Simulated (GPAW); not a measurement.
# Bands of MgCdTe₂ along high-symmetry lines

MgCdTe₂ (space group P4̄m2, No. 115), with a = 4.614 Å and c = 6.490 Å. The bands below were computed with LDA in GPAW (a plane-wave cutoff of 450 eV). Dots are the computed points. Zero is the top of the valence band.

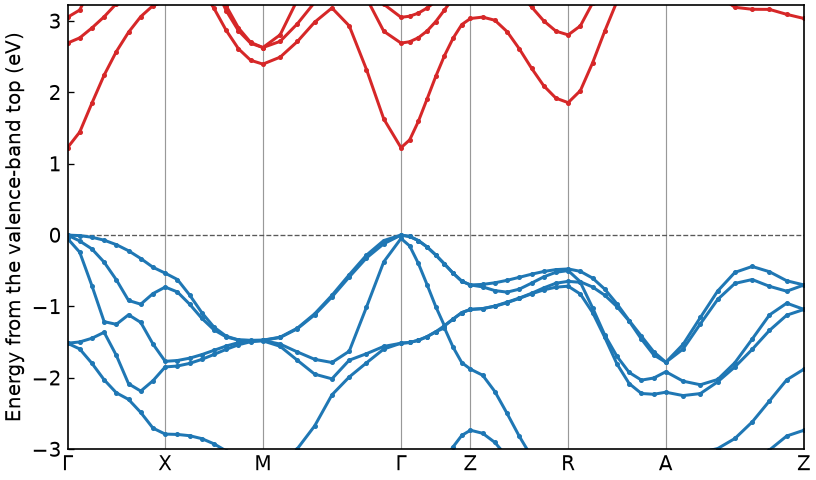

Both band edges lie at Γ on this path. The smallest gap on the path, 1.22 eV, is a vertical one to within 0.01 eV. Gaps from LDA tend to fall short of measured ones, often by a third or more. Spin–orbit coupling is left out; with Te in the crystal it would split and shift some of these bands, gaps included. The run says nothing on whether this crystal structure is the stable one.

```
point  highest filled (eV)  lowest empty (eV)  difference (eV)
    Γ                 0.00               1.22             1.22
    X                −0.53               3.27             3.81
    M                −1.47               2.40             3.87
    Z                −0.70               3.04             3.73
    R                −0.47               1.86             2.33
    A                −1.78               4.35             6.13
```

Some of these levels lie outside the frame of the plot.

Wall times in the study that this comes from, which may hold more runs than are used here (GPAW, LDA, MgCdTe2, 4 atoms, cutoff 450 eV), all on 4 MPI ranks of Arm Neoverse V2, shared host:

| run | k-mesh | wall time |
| --- | --- | --- |
| SCF | 6×6×4 | 9.7 s |
| bands | – | 17 s |

Each time is that of one step. Some steps read the files of earlier runs, which need not all be listed here.
